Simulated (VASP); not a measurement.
MgO

```
CELL_PARAMETERS angstrom
4.40800 0.00000 0.00000
0.00000 4.40800 0.00000
0.00000 0.00000 4.40800
ATOMIC_POSITIONS crystal
Mg 0.00000 0.00000 0.00000
Mg 0.50000 0.50000 0.00000
Mg 0.50000 0.00000 0.50000
Mg 0.00000 0.50000 0.50000
O 0.50000 0.00000 0.00000
O 0.00000 0.50000 0.00000
O 0.00000 0.00000 0.50000
O 0.50000 0.50000 0.50000
```

Space group Fm-3m; computed pressure about −14 GPa in this cell.

Method: Kohn-Sham DFT of a periodic cell, PBE, VASP PAW PBE potentials, recommended (VASP 6.6.1).

### What will maps of the valence pseudo-density and electron localisation function show?

Mg–O (2.20 Å): ρ is about 0.26 e/Å³ halfway; the ELF peaks at about 0.85 in the valence shell of O, 0.7 Å from its nucleus, and falls to about 0.25 next to Mg; a closed-shell, largely ionic contact.

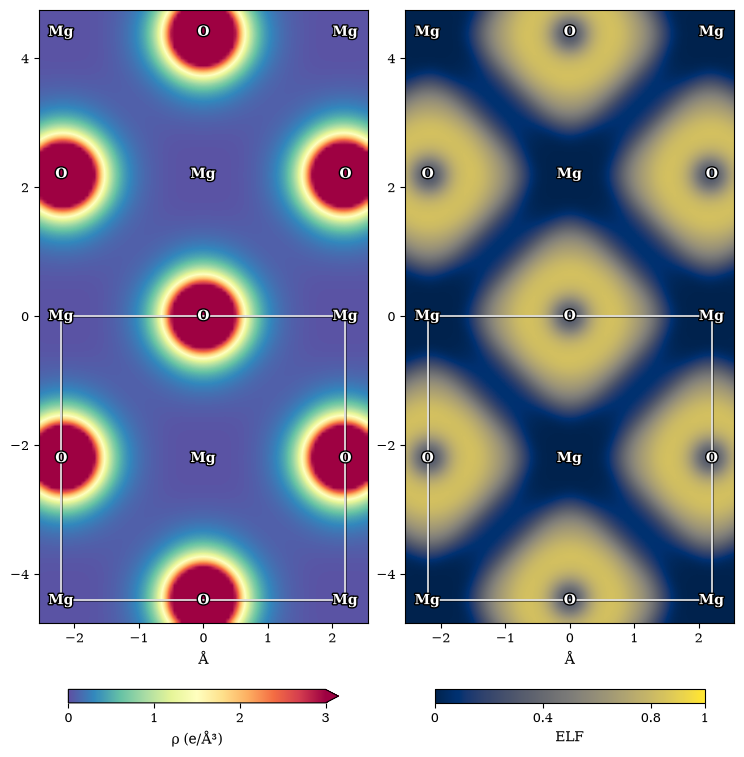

Computed valence pseudo-density and electron localisation function on the (001) plane of the conventional cell, in this order. 

In a PAW calculation such maps are meaningful between the atoms, not at the nuclei.

Timing: the PBE single point behind this (2 atoms in its input) needed 6.2 s (wall time) on one MPI rank of AMD EPYC 7R13 (Zen 3). Launch command: `mpirun -np 1 vasp_std > vasp.out`. The host was shared, so the time is rough.
